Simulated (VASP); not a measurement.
**Which magnetic order does GaCo take?**

Is GaCo a ferromagnet or an antiferromagnet at this level? The start is a cell from a database of measured crystal structures.

Calculated with VASP 6.6.1; SCAN, spin-polarised from a ferromagnetic start; plane waves and PAW (Ga, Co), in the first sound run; inputs show where later runs differ.

## 1. The starting structure

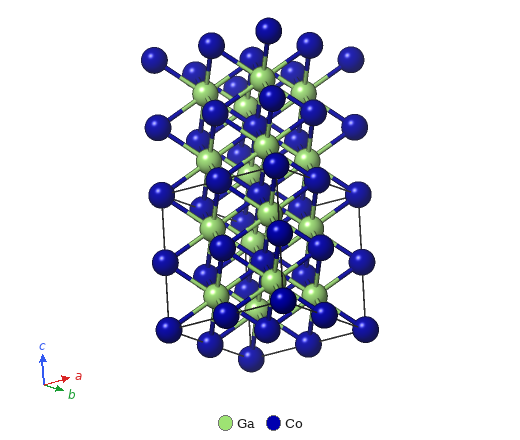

The starting structure, seen from a free direction (gallium green, cobalt blue). 1×1×2 cells are drawn. Some periodic images of atoms are drawn too.

Coordinates:

```xyz
16
Lattice="5.7560 0.0000 0.0000 0.0000 5.7560 0.0000 0.0000 0.0000 5.7560" Properties=species:S:1:pos:R:3 pbc="T T T"
Ga    1.4390    1.4390    1.4390
Ga    1.4390    1.4390    4.3170
Ga    1.4390    4.3170    1.4390
Ga    1.4390    4.3170    4.3170
Ga    4.3170    1.4390    1.4390
Ga    4.3170    1.4390    4.3170
Ga    4.3170    4.3170    1.4390
Ga    4.3170    4.3170    4.3170
Co    0.0000    0.0000    0.0000
Co    0.0000    0.0000    2.8780
Co    0.0000    2.8780    0.0000
Co    0.0000    2.8780    2.8780
Co    2.8780    0.0000    0.0000
Co    2.8780    0.0000    2.8780
Co    2.8780    2.8780    0.0000
Co    2.8780    2.8780    2.8780
```

## 2. Relax in the ferromagnetic state

All later runs share one geometry, relaxed here from a start with parallel moments.

File INCAR:

```
SYSTEM = GaCo
PREC = Accurate
ENCUT = 350
EDIFF = 1E-05
NELM = 120
ISMEAR = 1
SIGMA = 0.05
LREAL = .FALSE.
ALGO = Normal
METAGGA = SCAN
LASPH = .TRUE.
NBANDS = 82
ISPIN = 2
MAGMOM = 0 0 0 0 0 0 0 0 2 2 2 2 2 2 2 2
LMAXMIX = 4
LORBIT = 11
LWAVE = .FALSE.
LCHARG = .FALSE.
KPAR = 2
IBRION = 2
NSW = 30
ISIF = 3
EDIFFG = -0.02
POTIM = 0.4
```

File POSCAR:

```
GaCo
1.0
    5.7560000000      0.0000000000      0.0000000000
    0.0000000000      5.7560000000      0.0000000000
    0.0000000000      0.0000000000      5.7560000000
Ga Co
8 8
Direct
    0.2500000000      0.2500000000      0.2500000000
    0.2500000000      0.2500000000      0.7500000000
    0.2500000000      0.7500000000      0.2500000000
    0.2500000000      0.7500000000      0.7500000000
    0.7500000000      0.2500000000      0.2500000000
    0.7500000000      0.2500000000      0.7500000000
    0.7500000000      0.7500000000      0.2500000000
    0.7500000000      0.7500000000      0.7500000000
    0.0000000000      0.0000000000      0.0000000000
    0.0000000000      0.0000000000      0.5000000000
    0.0000000000      0.5000000000      0.0000000000
    0.0000000000      0.5000000000      0.5000000000
    0.5000000000      0.0000000000      0.0000000000
    0.5000000000      0.0000000000      0.5000000000
    0.5000000000      0.5000000000      0.0000000000
    0.5000000000      0.5000000000      0.5000000000
```

File KPOINTS:

```
Automatic mesh
0
Gamma
3 3 3
0 0 0
```

The projector-augmented-wave data sets are Ga and Co (PBE family, release 64).

Started as:

```
mpirun -np 2 vasp_std
```

The log of the run:

```text
[banner, memory and clock lines left out]
running    2 mpi-ranks, on    1 nodes
 distrk:  each k-point on    1 cores,    2 groups
 distr:  one band on    1 cores,    1 groups

 POSCAR found type information on POSCAR GaCo
 POSCAR found :  2 types and      16 ions
|                                                                             |
|               ----> ADVICE to this user running VASP <----                  |
|                                                                             |
|     You enforced a specific xc type in the INCAR file but a different       |
|     [... a line on the potential file left out ...]
|     I HOPE YOU KNOW WHAT YOU ARE DOING!                                     |
|                                                                             |

 LDA part: xc-table for (None), standard interpolation
 POSCAR, INCAR and KPOINTS ok, starting setup
 FFT: planning ... GRIDC
 FFT: planning ... GRID_SOFT
 FFT: planning ... GRID
 WAVECAR not read
 entering main loop
       N       E                     dE             d eps       ncg     rms          rms(c)
DAV:   1     0.429465704540E+03    0.42947E+03   -0.29774E+04  1312   0.100E+03
DAV:   2    -0.225062738176E+03   -0.65453E+03   -0.60764E+03  1312   0.272E+02
DAV:   3    -0.285566360846E+03   -0.60504E+02   -0.54205E+02  1440   0.985E+01
DAV:   4    -0.287393558168E+03   -0.18272E+01   -0.18016E+01  1488   0.182E+01
DAV:   5    -0.287450050474E+03   -0.56492E-01   -0.56460E-01  1952   0.226E+00    0.349E+01
DAV:   6    -0.293964812139E+03   -0.65148E+01   -0.15107E+02  1574   0.116E+02    0.481E+01
DAV:   7    -0.272227175102E+03    0.21738E+02   -0.45438E+01  1560   0.635E+01    0.126E+01
DAV:   8    -0.271981098105E+03    0.24608E+00   -0.42802E+00  1554   0.101E+01    0.565E+00
DAV:   9    -0.272290303436E+03   -0.30921E+00   -0.49598E-01  1574   0.298E+00    0.302E+00
DAV:  10    -0.272363931583E+03   -0.73628E-01   -0.13771E-01  1594   0.228E+00    0.103E+00
DAV:  11    -0.272410947241E+03   -0.47016E-01   -0.41192E-02  1806   0.143E+00    0.566E-01
DAV:  12    -0.272416486859E+03   -0.55396E-02   -0.13782E-02  1442   0.606E-01    0.340E-01
DAV:  13    -0.272422078255E+03   -0.55914E-02   -0.17583E-03  1830   0.318E-01    0.114E-01
DAV:  14    -0.272420848251E+03    0.12300E-02   -0.50924E-04  1614   0.168E-01    0.789E-02
DAV:  15    -0.272420937794E+03   -0.89543E-04   -0.71795E-05  1504   0.348E-02    0.263E-02
DAV:  16    -0.272421142164E+03   -0.20437E-03   -0.97152E-06  1000   0.166E-02    0.117E-02
DAV:  17    -0.272421167603E+03   -0.25440E-04   -0.29153E-06   792   0.896E-03    0.799E-03
DAV:  18    -0.272421140788E+03    0.26816E-04   -0.82832E-07   740   0.405E-03    0.296E-03
DAV:  19    -0.272421142646E+03   -0.18583E-05   -0.25545E-07   734   0.321E-03
   1 F= -.27242114E+03 E0= -.27241967E+03  d E =-.272421E+03  mag=     2.0002
 curvature:   0.00 expect dE= 0.000E+00 dE for cont linesearch  0.000E+00
 trial: gam= 0.00000 g(F)=  0.117E-58 g(S)=  0.101E+01 ort = 0.000E+00 (trialstep = 0.100E+01)
 search vector abs. value=  0.101E+01
 bond charge predicted
       N       E                     dE             d eps       ncg     rms          rms(c)
DAV:   1    -0.282383230492E+03   -0.99621E+01   -0.87818E+01  1412   0.730E+01    0.272E+01
DAV:   2    -0.286082976783E+03   -0.36997E+01   -0.76747E+01  1536   0.886E+01    0.274E+01
DAV:   3    -0.273645598871E+03    0.12437E+02   -0.40775E+01  1564   0.547E+01    0.508E+00
DAV:   4    -0.272848030524E+03    0.79757E+00   -0.23888E+00  1312   0.604E+00    0.347E+00
DAV:   5    -0.272673865473E+03    0.17417E+00   -0.24278E-01  1742   0.424E+00    0.920E-01
DAV:   6    -0.272674559006E+03   -0.69353E-03   -0.33450E-02  1338   0.118E+00    0.467E-01
DAV:   7    -0.272671586616E+03    0.29724E-02   -0.27355E-03  1410   0.252E-01    0.203E-01
DAV:   8    -0.272673919607E+03   -0.23330E-02   -0.55992E-04  1458   0.972E-02    0.994E-02
DAV:   9    -0.272673069132E+03    0.85047E-03   -0.35039E-05  1424   0.402E-02    0.293E-02
DAV:  10    -0.272673183820E+03   -0.11469E-03   -0.15320E-05   928   0.212E-02    0.859E-03
DAV:  11    -0.272673200869E+03   -0.17049E-04   -0.36250E-06   686   0.101E-02    0.594E-03
DAV:  12    -0.272673260491E+03   -0.59622E-04   -0.14505E-06   668   0.881E-03    0.192E-03
DAV:  13    -0.272673271967E+03   -0.11475E-04   -0.62710E-07   668   0.389E-03    0.677E-04
DAV:  14    -0.272673271196E+03    0.77115E-06   -0.14002E-07   668   0.168E-03
   2 F= -.27267327E+03 E0= -.27267149E+03  d E =-.252129E+00  mag=     2.0000
[...]
3 F= -.27278371E+03 E0= -.27278200E+03  d E =-.362565E+00  mag=     2.0000
 curvature:  -0.28 expect dE=-0.102E-02 dE for cont linesearch -0.102E-02
 ZBRENT: interpolating
 opt :   0.6287  next Energy=  -272.784833 (dE=-0.364E+00)
 bond charge predicted
       N       E                     dE             d eps       ncg     rms          rms(c)
DAV:   1    -0.272798676704E+03   -0.14970E-01   -0.12606E-01  1396   0.288E+00    0.994E-01
DAV:   2    -0.272799140411E+03   -0.46371E-03   -0.11532E-01  1580   0.340E+00    0.989E-01
DAV:   3    -0.272783088019E+03    0.16052E-01   -0.40903E-02  1572   0.203E+00    0.161E-01
DAV:   4    -0.272782419024E+03    0.66899E-03   -0.23167E-03  1320   0.185E-01    0.896E-02
DAV:   5    -0.272782620054E+03   -0.20103E-03   -0.21109E-04  1542   0.980E-02    0.193E-02
DAV:   6    -0.272782597188E+03    0.22867E-04   -0.14153E-05   880   0.202E-02    0.114E-02
DAV:   7    -0.272782770301E+03   -0.17311E-03   -0.69433E-06   784   0.123E-02    0.600E-03
DAV:   8    -0.272782700024E+03    0.70278E-04   -0.11525E-06   662   0.598E-03    0.195E-03
DAV:   9    -0.272782685477E+03    0.14547E-04   -0.29664E-07   662   0.346E-03    0.649E-04
DAV:  10    -0.272782688331E+03   -0.28539E-05   -0.58524E-08   662   0.151E-03
   4 F= -.27278269E+03 E0= -.27278100E+03  d E =-.361546E+00  mag=     2.0000
 curvature:  -0.31 expect dE=-0.204E-04 dE for cont linesearch -0.204E-04
 trial: gam=-0.00794 g(F)=  0.668E-59 g(S)=  0.649E-04 ort = 0.810E-02 (trialstep = 0.926E+00)
 search vector abs. value=  0.426E-08
 reached required accuracy - stopping structural energy minimisation
```

Run time: 6.9 min. Hardware: 2 MPI ranks of AMD EPYC 9R45, shared host; peak memory 0.52 GiB; 13 min of CPU time.

The logs omit lines about the potential files and the build; timing stands in the text.

[end of part 1 of 5]

[Lines on the potential files, build, host, timing and source positions are cut from VASP's logs without a mark.]

[Logs are printed without paths, hosts, clocks, repeated set-up lines and the standing remarks that a program may print on its own settings, such as how far it seeks lower states.]

[Hosts, paths, dates, database ids (printed as entryN), source tags and the programs' standing remarks are cut or masked in the printed files.]

[Runs that stopped without an error message from VASP are left out.]

[In band tables of VASP the shares of atoms and orbitals are scaled to a sum of 1 inside the atoms' spheres.]
